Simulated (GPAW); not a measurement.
# Angle-resolved view of the (111) face of fcc Pt (6-atom slab)

Aim: the bands that angle-resolved photoemission would see on the (111) face of fcc Pt (6-atom slab), and the vacuum level. Spin–orbit coupling is left out of the bands unless a step names it.

From the literature, measured:
- Work function, clean Pt(111): 5.77 eV (clean metal surface, literature; Literature value cited from prior work). Quoted in “Low-Energy Electron Reflectivity of Graphene on Copper and other Substrates”, 2013, arxiv:1303.2904.
- Core-level shift, Pt 4f7/2 surface component, magnitude of shift to lower binding energy relative to bulk: 0.41 eV (synchrotron XPS, 125 eV photons; clean Pt(111) single crystal, sharp 1x1 LEED). “Site-dependent charge transfer at the Pt(111)-ZnPc interface and the effect of iodine”, 2014, arxiv:1404.7832.
- Core-level shift, Pt 4f7/2 surface component relative to bulk, surface at lower binding energy (clean surface): 0.35 eV (XPS, 200 eV photons; sputtered, oxygen-treated and annealed single crystal; C 1s shows some adsorbed carbon, so the surface may not be perfectly clean). “Upgrade of the SPECIES beamline at the MAX IV Laboratory”, 2021, pmc:7941297.

Method: DFT, PBEsol, PAW datasets of GPAW, plane waves, scalar-relativistic, in GPAW 26.7.0.

## 1. Set-up

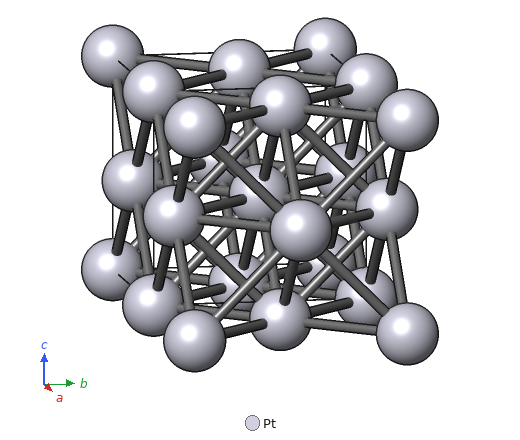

Start, viewed slightly off an axis; platinum light grey. 2×1×1 cells are drawn. This picture shows the conventional cell, with its axes. Some periodic images of atoms are drawn too.

Coordinates:

```
Pt
1.0
     0.00000    1.96090    1.96090
     1.96090    0.00000    1.96090
     1.96090    1.96090    0.00000
Pt
1
Direct
  0.00000 0.00000 0.00000
```

## 2. The crystal that the slab is cut from

The crystal itself, as given and without relaxation, is the reference for what the surface changes.

The input, run.py:

```python
import json
import numpy as np
from ase import Atoms
from ase.parallel import paropen
from gpaw import GPAW, PW, FermiDirac, Mixer, MixerDif, setup_paths

setup_paths.insert(0, '.')
atoms = Atoms(['Pt'],
              cell=[[0.0, 1.9609, 1.9609], [1.9609, 0.0, 1.9609], [1.9609, 1.9609, 0.0]],
              scaled_positions=[[0.0, 0.0, 0.0]],
              pbc=(True, True, True))
params = dict(mode=PW(420),
              xc='PBEsol',
              kpts={'size': (10, 10, 10), 'gamma': True},
              occupations=FermiDirac(0.05),
              nbands=-4,
              maxiter=200,
              txt='gs.txt')
atoms.calc = calc = GPAW(**params)
atoms.get_potential_energy()
ef = calc.get_fermi_level()
nk, ns = len(calc.get_ibz_k_points()), calc.get_number_of_spins()
out = dict(free=atoms.get_potential_energy(force_consistent=True), ef=ef, nel=calc.get_number_of_electrons(), cell=atoms.cell[:], frac=atoms.get_scaled_positions(wrap=False),
           eig=[[calc.get_eigenvalues(k, s) for k in range(nk)] for s in range(ns)], forces=atoms.get_forces(apply_constraint=False))
with paropen('out.json', 'w') as f:
    json.dump(out, f, default=lambda a: a.tolist())
```

Launch:

```sh
gpaw-setup -f PBEsol Pt > setup.log
OMP_NUM_THREADS=1 mpirun -n 8 gpaw python run.py > run.log
```

Output:

```text
__  _  _
 | _ |_)|_||  |
 |__||  | ||/\| - 26.7.0

units:  Angstrom and eV
cores:  8
OpenMP: True

Versions:

Paths:

Git-hashes:

OMP_NUM_THREADS: 1

Environment variables:
  GPAW_CPUPY:          False
  GPAW_DEBUG:          False
  GPAW_MPI_BACKEND:    cgpaw
  GPAW_MPI_OPTIONS:    None
  GPAW_NO_C_EXTENSION: False
  GPAW_NO_GPU_MPI:     False
  GPAW_TRACE:          False
  GPAW_USE_GPUS:       False

Input parameters:
  mode=PW(ecut=420.0),
  kpts=MonkhorstPack(size=(10, 10, 10), gamma=True),
  maxiter=200,
  nbands=-4,
  occupations=Occupations(name='fermi-dirac', width=0.05, fixmagmom=False),
  xc=XC(name='PBEsol')

Diagonalizing LCAO Hamiltonian
Converting LCAO to pw mode

       Pt

Atoms  # Å, Bohr magnetons
|   | symbol |        x |        y |        z |    initial magnetic moments |
|---|--------|----------|----------|----------|-----------------------------|
| 0 |     Pt | 0.000000 | 0.000000 | 0.000000 | ( 0.0000,  0.0000,  0.0000) |

Unit cell  # Å
| periodic |        x |        y |        z |  lengths |    angles |
|----------|----------|----------|----------|----------|-----------|
|      yes | 0.000000 | 1.960900 | 1.960900 | 2.773131 | 60.000000 |
|      yes | 1.960900 | 0.000000 | 1.960900 | 2.773131 | 60.000000 |
|      yes | 1.960900 | 1.960900 | 0.000000 | 2.773131 | 60.000000 |

Number of symmetries: 48
Symmetry operations  # r_c * U_cc + t_c -> r_c
|    | kind |            matrix            |
|----|------|------------------------------|
|  0 |  σ   |  1, 0, 0,  1, 0,-1,  1,-1, 0 |
|  1 |  C2  |  1, 0, 0,  1,-1, 0,  1, 0,-1 |
|  2 |  E   |  1, 0, 0,  0, 1, 0,  0, 0, 1 |
|  3 |  σ   |  1, 0, 0,  0, 0, 1,  0, 1, 0 |
|  4 |  C4  |  1, 0,-1,  1, 0, 0,  1,-1, 0 |
|  5 |  S6  |  1, 0,-1,  1,-1, 0,  1, 0, 0 |
|  6 |  σ   |  1, 0,-1,  0, 1,-1,  0, 0,-1 |
|  7 |  C3  |  1, 0,-1,  0, 0,-1,  0, 1,-1 |
|  8 |  S6  |  1,-1, 0,  1, 0, 0,  1, 0,-1 |
|  9 |  C4  |  1,-1, 0,  1, 0,-1,  1, 0, 0 |
| 10 |  C3  |  1,-1, 0,  0,-1, 1,  0,-1, 0 |
| 11 |  σ   |  1,-1, 0,  0,-1, 0,  0,-1, 1 |
| 12 |  σ   |  0, 1, 0,  1, 0, 0,  0, 0, 1 |
| 13 |  C4  |  0, 1, 0,  0, 1,-1, -1, 1, 0 |
| 14 |  C3  |  0, 1, 0,  0, 0, 1,  1, 0, 0 |
| 15 |  S6  |  0, 1, 0, -1, 1, 0,  0, 1,-1 |
| 16 |  C2  |  0, 1,-1,  1, 0,-1,  0, 0,-1 |
| 17 |  σ   |  0, 1,-1,  0, 1, 0, -1, 1, 0 |
| 18 |  S4  |  0, 1,-1,  0, 0,-1,  1, 0,-1 |
| 19 |  C4  |  0, 1,-1, -1, 1, 0,  0, 1, 0 |
| 20 |  C3  |  0, 0, 1,  1, 0, 0,  0, 1, 0 |
| 21 |  σ   |  0, 0, 1,  0, 1, 0,  1, 0, 0 |
| 22 |  S6  |  0, 0, 1,  0,-1, 1, -1, 0, 1 |
| 23 |  C4  |  0, 0, 1, -1, 0, 1,  0,-1, 1 |
| 24 |  S4  |  0, 0,-1,  1, 0,-1,  0, 1,-1 |
| 25 |  C3  |  0, 0,-1,  0, 1,-1,  1, 0,-1 |
| 26 |  C2  |  0, 0,-1,  0,-1, 0, -1, 0, 0 |
| 27 |  S6  |  0, 0,-1, -1, 0, 0,  0,-1, 0 |
| 28 |  S4  |  0,-1, 1,  1,-1, 0,  0,-1, 0 |
| 29 |  C4  |  0,-1, 1,  0, 0, 1, -1, 0, 1 |
| 30 |  C2  |  0,-1, 1,  0,-1, 0,  1,-1, 0 |
| 31 |  σ   |  0,-1, 1, -1, 0, 1,  0, 0, 1 |
| 32 |  C3  |  0,-1, 0,  1,-1, 0,  0,-1, 1 |
| 33 |  S6  |  0,-1, 0,  0, 0,-1, -1, 0, 0 |
| 34 |  S4  |  0,-1, 0,  0,-1, 1,  1,-1, 0 |
| 35 |  C2  |  0,-1, 0, -1, 0, 0,  0, 0,-1 |
| 36 |  C2  | -1, 1, 0,  0, 1, 0,  0, 1,-1 |
| 37 |  S6  | -1, 1, 0,  0, 1,-1,  0, 1, 0 |
| 38 |  S4  | -1, 1, 0, -1, 0, 1, -1, 0, 0 |
| 39 |  C3  | -1, 1, 0, -1, 0, 0, -1, 0, 1 |
| 40 |  S6  | -1, 0, 1,  0, 0, 1,  0,-1, 1 |
| 41 |  C2  | -1, 0, 1,  0,-1, 1,  0, 0, 1 |
| 42 |  C3  | -1, 0, 1, -1, 1, 0, -1, 0, 0 |
| 43 |  S4  | -1, 0, 1, -1, 0, 0, -1, 1, 0 |
| 44 |  C2  | -1, 0, 0,  0, 0,-1,  0,-1, 0 |
| 45 |  i   | -1, 0, 0,  0,-1, 0,  0, 0,-1 |
| 46 |  σ   | -1, 0, 0, -1, 1, 0, -1, 0, 1 |
| 47 |  C2  | -1, 0, 0, -1, 0, 1, -1, 1, 0 |

BZ-sampling:
  Number of BZ points: 1000
  Number of IBZ points: 47

  Monkhorst-Pack size: [10, 10, 10]
  Monkhorst-Pack shift: [0.05, 0.05, 0.05]

K-points  # in reciprocal-cell coordinates
|     |                                coordinates |     weight |
|-----|--------------------------------------------|------------|
|   0 | (  0.00000000,   0.00000000,   0.00000000) | 0.00100000 |
|   1 | (  0.10000000,   0.10000000,   0.00000000) | 0.00600000 |
|   2 | (  0.10000000,   0.10000000,   0.10000000) | 0.00800000 |
|   3 | (  0.20000000,   0.10000000,   0.10000000) | 0.01200000 |
|   4 | (  0.20000000,   0.20000000,   0.00000000) | 0.00600000 |
|   5 | (  0.20000000,   0.20000000,   0.10000000) | 0.02400000 |
|   6 | (  0.20000000,   0.20000000,   0.20000000) | 0.00800000 |
|   7 | (  0.30000000,   0.20000000,   0.10000000) | 0.02400000 |
|   8 | (  0.30000000,   0.20000000,   0.20000000) | 0.02400000 |
|   9 | (  0.30000000,   0.30000000,   0.00000000) | 0.00600000 |
| ... |                                            |            |
|  46 | (  0.50000000,   0.50000000,   0.50000000) | 0.00400000 |

Plane wave coefficients: 304
Cutoff: 420.0 eV

Spin-components: 1 (collinear spins)
Bands:           12
Projectors:      6
Spin-degeneracy: 2
Datatype:        complex128

  Storage: CPU
  Wave functions: 2_553_792 bytes (319_224 per core)
  Projectors: 3_405_056 bytes (425_632 per core)

Parallelization:
  kpt:    8
  domain: 1
  band:   1

Density:
  Valence electrons: 16.0
  Components: 1
  Grid points: [14 14 14]
  Charge: 0.0  # |e|

Potential:
  Grid points: [14 14 14]

species:
  Pt:
    name:    Platinum
    Z:       78.0
    valence: 16
    core:    62
    charge:  0.0  # [|e|]
    compensation charges:
      type: gauss
      rc: 0.41  # [Å]
      lmax: 2
    cutoffs:
      filter: 2.26  # [Å]
      core: 2.26  # [Å]
    projectors
    | kind |    occ | energy [eV] | rcut [Å] |
    |------|--------|-------------|----------|
    |   6s |  1.000 |      -5.666 |    1.307 |
    |   5p |  6.000 |     -56.073 |    1.371 |
    |   6p |  0.000 |      -0.783 |    1.371 |
    |   5d |  9.000 |      -6.179 |    1.307 |
    |    s |        |      21.545 |    1.307 |
    |    d |        |      21.032 |    1.307 |

    Using partial waves for Pt as LCAO basis

Reference energy: -500235.591001  # eV

eigensolver:
  PPCG
  Converge bands: occupied
  niter=2

density mixing:
  MSR1-Mixer
  Pratt-step length: 0.05
  Maximum mixing coefficient: 0.75
  Old densities: 10
  SVD Regularization: 0.005
  Good broyden scale: 1.0
  Trust region scale: 1.0
  Backstep threshold: 4.0
  History deletion threshold: 6.0
  Fourier metric: weight=20.0, sigma=0.015

occupation numbers:
  Fermi-Dirac:
    width: 0.0500  # eV

poisson solver:
  ecut: 3360.0  # eV

xc functional:
  name: PBEsol with 2 nearest neighbor stencil

Initialization done in: 3.713 s

convergence criteria:
- Maximum [total energy] change in last 3 cyles: 0.0005 eV / valence electron
- Maximum integral of absolute [dens]ity change: 0.0001 electrons / valence electron
- Maximum integral of absolute [eigenst]ate change: 4e-08 eV^2 / valence electron
maximum number of iterations: 200

SCF iterations
|iter     |     time |      energy | eigst |  dens |
|---------|----------|-------------|-------|-------|
|iter:   1|       0s |   -7.745606 | +0.17 |       |
|iter:   2|       0s |   -7.648675 | -2.33 | -1.17 |
|iter:   3|       1s |   -7.268744 | -1.63 | -1.22 |
|iter:   4|       1s |   -7.265482 | -3.71 | -2.28 |
|iter:   5|       1s |   -7.264492c| -3.46 | -2.51 |
|iter:   6|       2s |   -7.264499c| -5.76 | -3.60 |
|iter:   7|       2s |   -7.264504c| -6.08 | -3.82 |
|iter:   8|       2s |   -7.264504c| -7.79c| -5.03c|

Converged in 8 steps
SCF loop duration: 2.523 s (0.315 s/step)
Energy contributions relative to reference atoms: (reference = -500235.591001)

Energy contributions:
  Kinetic:          -7.912280
  Coulomb:           6.039679
  Zero:             -0.566867
  External:          0.000000
  Xc:               -4.819044
  Entropy:          -0.011984
  Spinorbit:         0.000000
  ----------------------------
  Free energy:      -7.270495
  Extrapolated:     -7.264504

dipole moment: (-13.431052, -13.431052, -13.431052)  # |e|*Ang

Fermi level: 11.978
Eigenvalues  # (at kpt = [0.000, 0.000, 0.000])
| band index |      eig [eV] | occ [0-2] |
|------------|---------------|-----------|
|          0 |       -40.611 |     2.000 |
|          1 |       -40.611 |     2.000 |
|          2 |       -40.611 |     2.000 |
|          3 |         1.787 |     2.000 |
|          4 |         8.190 |     2.000 |
|          5 |         8.190 |     2.000 |
|          6 |         8.190 |     2.000 |
|          7 |        10.341 |     2.000 |
|          8 |        10.341 |     2.000 |
|          9 |        27.142 |     0.000 |
|         10 |        32.065 |     0.000 |
|         11 |        32.065 |     0.000 |

No gap
No difference between direct/indirect transitions

Forces  # eV/Ang
|        x |       y |       z |
|----------|---------|---------|
| -0.00000 | 0.00000 | 0.00000 |  # Pt   0

Force computation time: 0.013  # s
```

Run time: 11 s. Hardware: 8 MPI ranks of Intel Xeon Platinum 8259CL at 2.50GHz (Skylake/Cascade Lake), shared host.

Numbers from this step:

| Property | Result |
| --- | --- |
| free energy | -7.270 eV |
| Fermi energy | 11.98 eV |

(Continued in part 2 of 4.)

[Logs are printed without paths, hosts, clocks, repeated set-up lines and the standing remarks that a program may print on its own settings, such as how far it seeks lower states.]

[Hosts, paths, dates, database ids (printed as entryN), source tags and the programs' standing remarks are cut or masked in the printed files.]

[Maps of the electrostatic potential energy from the unnamed code leave out the sawtooth potential of an applied field or a dipole correction, so their vacuum need not be flat; work functions include it.]
